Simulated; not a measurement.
# How many bands does the GW gap of Sr2TaGaO6 (I4/m) need?, part 2 of 2

Wanted: a G0W0 gap for Sr2TaGaO6 (I4/m) that is converged in bands and cutoff, or an estimate of the limit.

G0W0 on r2SCAN, plane waves, PAW; PAW set soft_1. Known limits of the many-body steps: not at the basis limit; no spin-orbit coupling; coarse k mesh.

So far. Step 4 (563 empty bands, screening to 160 eV): Against the run with 4×4×4 mesh, 262 empty bands, screening to 96 eV, PAW set soft_1 files, the gap moves by +0.05 eV.

**5. Changing the k mesh: 2×2×2 mesh, 262 empty bands, screening to 96 eV, PAW set soft_1 files**

Only the mesh changes. It samples the long-range screening, which converges on its own terms. Bands and cutoff differ from the step before, so it is read against an earlier run that matches them.

input.yaml reads:

```yaml
crystal:
  lattice:
    - [-2.787695, 2.787695, 3.94745]
    - [2.787695, -2.787695, 3.94745]
    - [2.787695, 2.787695, -3.94745]
  atoms:
    - { symbol: Sr, position: [0.75, 0.25, 0.5] }
    - { symbol: Sr, position: [0.25, 0.75, 0.5] }
    - { symbol: Ta, position: [0.5, 0.5, 0.0] }
    - { symbol: Ga, position: [0.0, 0.0, 0.0] }
    - { symbol: O, position: [0.2499, 0.2499, 0.0] }
    - { symbol: O, position: [0.7501, 0.7501, 0.0] }
    - { symbol: O, position: [0.2327, 0.2671, 0.4998] }
    - { symbol: O, position: [0.2671, 0.7673, 0.0344] }
    - { symbol: O, position: [0.7673, 0.7329, 0.5002] }
    - { symbol: O, position: [0.7329, 0.2327, 0.9656] }
kpoints:
  mp_grid: { grid: [2, 2, 2] }
hamiltonian:
  xc: r2scan
  pseudopotentials: { kind: paw, paw: { folder: soft_1 } }
scf:
  occupations: { method: fixed }
gw:
  n_empty_bands: 262
  ecut_chi: 96
  qp_bands: [v3, c3]
  qp_kpoints: band_edges
  screening: { model: contour_deformation }
```

Launch:

```
dft run input.yaml --threads 2 --pin off --max-ram 92160MiB --backend cuda --events-out ev --progress --plain --runs-dir out --devices 1 --max-vram 13GiB
```

Numbers of over 12 decimals in the logs are rounded to 6 here.

Log:

```text
GPUs: using 1 of 1 available (devices: 1).
[...]
GPU FFT provider: cuFFT
GPU libraries: cuBLAS 13.8.2, cuFFT 12.4.0, cuSOLVER 12.3.4
Crystal: 10 atoms, lattice volume = 122.706 Å³
Basis set: ecut = 500 eV, 3119 PW (Γ), exchange–correlation on 180×180×180 points (64 copies of the dense FFT grid, shifted against one another)
Bands: 51, of which v1, the nominal top of the filled ones, is band 41 counted from 1 (40 counted from 0)
[...]
1    40      8.7296   -25.9442     4.6462   -20.9800  0.7712     8.4103     8.4116  root
[...]
3    41      9.6037   -26.1420     4.6638   -21.2331  0.7712     9.3580     9.3586  root
     3    42     14.4000   -13.3188    -4.6741   -19.1282  0.8114    15.5484    15.5353  root
     3    43     15.3824   -15.4806    -4.4974   -21.3561  0.7943    16.7820    16.7605  root
     3    44     15.3824   -15.4806    -4.4974   -21.3561  0.7943    16.7820    16.7605  root
[key lines of the parts left out:]
SCF converged after 9 iterations
Free energy (F): -24271.932127 eV
Fermi energy:    9.693379 eV
```

Wall time 13 s (1 × NVIDIA H100 80GB HBM3 (shared by 6 runs) with 2 threads of AMD EPYC 7R13 (Zen 3), shared host); peak memory 1.4 GiB; 8.9 s of CPU time.

This step gave:

```yaml
bands_summed: 303
rpa_eps_infinity_on_this_mesh_eigenvalues: 4.370, 4.370, 4.385
plane_waves_in_the_screening_matrix: 259
g0w0_gap_on_the_mesh: 5.870 eV
k_of_the_valence_top: 0, 0, 0
k_of_the_conduction_bottom: 0, 0, 0
starting_gap_on_the_mesh: 4.526 eV
least_direct_g0w0_gap_on_the_computed_points: 5.870 eV
```

Against the run with 4×4×4 mesh, 262 empty bands, screening to 96 eV, PAW set soft_1 files, the gap moves by −0.07 eV, while the start moved by −0.04 eV.

**6. Changing the frequency model: 4×4×4 mesh, 262 empty bands, screening to 96 eV, plasmon pole, PAW set soft_1 files**

A plasmon pole stands in for the full frequency dependence of the screening; this run shows what that costs in accuracy.

Edit input.yaml of step 5 so:

```diff
@@ -17,3 +17,3 @@
 kpoints:
-  mp_grid: { grid: [2, 2, 2] }
+  mp_grid: { grid: [4, 4, 4] }
 hamiltonian:
@@ -28,2 +28,2 @@
   qp_kpoints: band_edges
-  screening: { model: contour_deformation }
+  screening: { model: godby_needs }
```

Log:

```text
GPUs: using 1 of 1 available (devices: 1).
[...]
GPU FFT provider: cuFFT
GPU libraries: cuBLAS 13.8.2, cuFFT 12.4.0, cuSOLVER 12.3.4
Crystal: 10 atoms, lattice volume = 122.706 Å³
Basis set: ecut = 500 eV, 3119 PW (Γ), exchange–correlation on 180×180×180 points (64 copies of the dense FFT grid, shifted against one another)
Bands: 51, of which v1, the nominal top of the filled ones, is band 41 counted from 1 (40 counted from 0)
[...]
1    40      9.1144   -25.8297     4.6012   -20.9406  0.7989     8.8262     8.8265  root
[...]
13    41      9.5658   -26.0656     4.6025   -21.2391  0.7974     9.3415     9.3418  root
    13    42     14.4073   -13.4338    -4.4869   -19.1319  0.8392    15.6247    15.6186  root
    13    43     15.3806   -15.4790    -4.3535   -21.3446  0.8241    16.9014    16.8927  root
    13    44     15.3806   -15.4790    -4.3535   -21.3446  0.8241    16.9014    16.8927  root
[key lines of the parts left out:]
SCF converged after 9 iterations
Free energy (F): -24272.170616 eV
Fermi energy:    9.653866 eV
```

The job ended after 78 s (1 × NVIDIA H100 80GB HBM3 (shared by 6 runs) with 2 threads; peak memory 2.2 GiB).

This step gave:

```
bands summed                                 : 303
plasmon-pole fit frequency                   : 30.36 eV
RPA ε∞ on this mesh (eigenvalues)            : 3.909, 3.909, 3.923
plane waves in the screening matrix          : 259
G0W0 gap on the mesh                         : 5.953 eV
k of the valence top                         : 0, 0, 0
k of the conduction bottom                   : 0, 0, 0
starting gap on the mesh                     : 4.569 eV
least direct G0W0 gap on the computed points : 5.953 eV
```

Against the run with 4×4×4 mesh, 262 empty bands, screening to 96 eV, PAW set soft_1 files, the gap moves by +0.009 eV.

**7. Changing the files: 4×4×4 mesh, 262 empty bands, screening to 96 eV, hard PAW files**

Other atomic data (hard PAW) test the pseudisation: the cutoff goes from 500 to 1300 eV and the valence electrons from 82 to 104, which opens shells that were frozen.

This step: G0W0 on r2SCAN, plane waves, PAW.

Edit input.yaml of step 6 so:

```diff
@@ -20,3 +20,3 @@
   xc: r2scan
-  pseudopotentials: { kind: paw, paw: { folder: soft_1 } }
+  pseudopotentials: { kind: paw, source: dft }
 scf:
@@ -28,2 +28,2 @@
   qp_kpoints: band_edges
-  screening: { model: godby_needs }
+  screening: { model: contour_deformation }
```

Log:

```text
GPUs: using 1 of 1 available (devices: 1).
[...]
GPU FFT provider: cuFFT
GPU libraries: cuBLAS 13.8.2, cuFFT 12.4.0, cuSOLVER 12.3.4
Crystal: 10 atoms, lattice volume = 122.706 Å³
Basis set: ecut = 1300 eV, 13107 PW (Γ), exchange–correlation on 384×384×384 points (64 copies of the dense FFT grid, shifted against one another)
Bands: 63, of which v1, the nominal top of the filled ones, is band 52 counted from 1 (51 counted from 0)
[...]
1    51     10.0245   -25.8480     4.5751   -20.9578  0.7732     9.7082     9.7093  root
[...]
13    52     10.4741   -26.0595     4.5663   -21.2315  0.7738    10.2118    10.2125  root
    13    53     15.3169   -13.4200    -4.5644   -19.1209  0.8139    16.4657    16.4534  root
    13    54     16.2925   -15.4582    -4.4891   -21.3330  0.7945    17.6999    17.6782  root
    13    55     16.2925   -15.4582    -4.4891   -21.3330  0.7945    17.6999    17.6782  root
[key lines of the parts left out:]
SCF converged after 9 iterations
Free energy (F): -35751.013889 eV
Fermi energy:    10.561786 eV
```

Elapsed: 75 s, on 1 × NVIDIA H100 80GB HBM3 (shared by 6 runs) with 2 threads; peak memory 5 GiB; 1.9 min of CPU time.

Numbers from this step:

```yaml
bands_summed: 314
rpa_eps_infinity_on_this_mesh_eigenvalues: 3.920, 3.920, 3.934
plane_waves_in_the_screening_matrix: 259
g0w0_gap_on_the_mesh: 5.930 eV
k_of_the_valence_top: 0, 0, 0
k_of_the_conduction_bottom: 0, 0, 0
starting_gap_on_the_mesh: 4.569 eV
least_direct_g0w0_gap_on_the_computed_points: 5.930 eV
```

Against the run with 4×4×4 mesh, 262 empty bands, screening to 96 eV, PAW set soft_1 files, the gap moves by −0.014 eV.

**8. Convergence and cost**

Times are wall times on 1 × NVIDIA H100 80GB HBM3 (shared by 6 runs) with 2 threads of AMD EPYC 7R13 (Zen 3), shared host, good to a factor of about two.

```csv
mesh,files,frequency,bands summed,cutoff (eV),start (eV),G0W0 (eV),time,host memory (GiB)
4×4×4,PAW set soft_1,contour deformation,133,48,4.569,6.104,26 s,1.5
4×4×4,PAW set soft_1,contour deformation,303,96,4.569,5.944,27 s,1.7
4×4×4,PAW set soft_1,contour deformation,604,160,4.569,5.995,97 s,2.5
2×2×2,PAW set soft_1,contour deformation,303,96,4.526,5.870,13 s,1.4
4×4×4,PAW set soft_1,plasmon pole,303,96,4.569,5.953,78 s,2.2
4×4×4,hard PAW,contour deformation,314,96,4.569,5.930,75 s,5.0
```

The parts of the quasiparticle energy at the two band edges (eV; QP = start + Σx + Σc − Vxc):

```csv
run,edge,start,Σx,Σc,Vxc,Z,QP
133 bands,valence top,9.65,-26.21,4.79,-21.38,0.78,9.62
133 bands,conduction bottom,14.22,-13.23,-3.91,-18.64,0.82,15.72
303 bands,valence top,9.65,-26.21,4.58,-21.38,0.77,9.41
303 bands,conduction bottom,14.22,-13.23,-4.28,-18.64,0.82,15.36
604 bands,valence top,9.65,-26.21,4.34,-21.38,0.77,9.17
604 bands,conduction bottom,14.22,-13.23,-4.47,-18.64,0.82,15.16
```

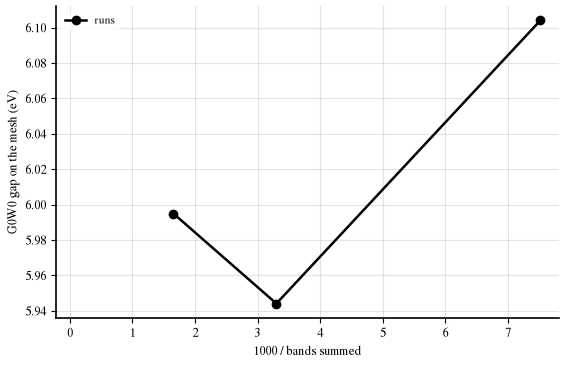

The gap against one over the number of bands.

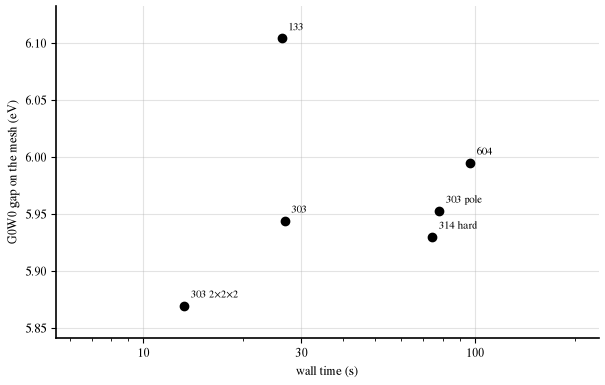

Result against wall time.

**9. Results**

```
133 bands, 48 eV  : 6.104 eV
303 bands, 96 eV  : 5.944 eV
604 bands, 160 eV : 5.995 eV
mesh and start    : 4×4×4, r2SCAN
```

From 133 to 604 bands the gap moves by −0.11 eV while the time grows 3.7-fold. Σc changes by −0.45 eV at the valence top and −0.56 eV at the conduction bottom, so the levels themselves move more than the gap between them. The gap turns back along the series, so no limit is drawn from it. On the 2×2×2 mesh in place of 4×4×4 the gap differs by −0.07 eV, of which −0.04 eV is already in the start. The plasmon-pole model gives +0.01 eV against contour deformation, 1 % of the correction, and saved no time in this program. Hard PAW files move the gap by −0.01 eV at equal bands and cutoff, +0.0002 eV of it in the start. The many-body steps are scalar-relativistic: spin-orbit coupling is not in them.

[Paths, hosts, dates, memory and timing lines, banners, echoed tables and standing remarks are left out of the program output.]

[Logs are printed without paths, hosts, clocks, repeated set-up lines and the standing remarks that a program may print on its own settings, such as how far it seeks lower states.]

[Runs of the session that timed out or met a known fault of the program may be left out.]

[Cells called generated may have been cut or substituted from an entry of the Crystallography Open Database or the Materials Project.]

[Hosts, paths, dates, database ids (printed as entryN), source tags and the programs' standing remarks are cut or masked in the printed files.]
